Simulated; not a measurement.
# RbCl: how the functional changes the phonons

RbCl (space group Fm3̄m, No. 225). Each set was computed at the lattice constants that its functional gives at zero pressure. Both runs share their settings: phonons by linear response on a 4 × 4 × 4 mesh of wavevectors (a plane-wave cutoff of 420 eV and 8 × 8 × 8 k-points).

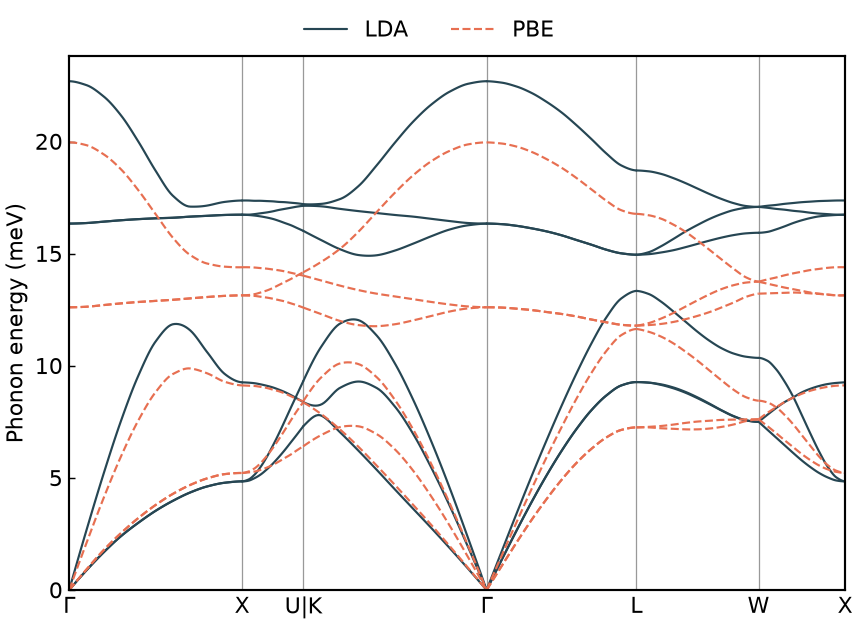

| functional | lattice constants | highest frequency on the path |
| --- | --- | --- |
| LDA | a = 6.377 Å | 22.7 meV |
| PBE | a = 6.698 Å | 20.0 meV |

LDA has the smaller cell and the higher top frequency, PBE the larger cell and the lower: 15.9 % more volume goes with a top frequency 12.0 % lower. At X the lowest branch lies at 4.8 meV (LDA) and 5.2 meV (PBE).

Run times and hardware (DFPT phonons, RbCl, 2 atoms, k-mesh 8×8×8, cutoff 420 eV, q-mesh 4×4×4), all on 4 threads of Arm Neoverse V2, shared host:

| level | wall time |
| --- | --- |
| LDA | 60 s |
| PBE | 72 s |
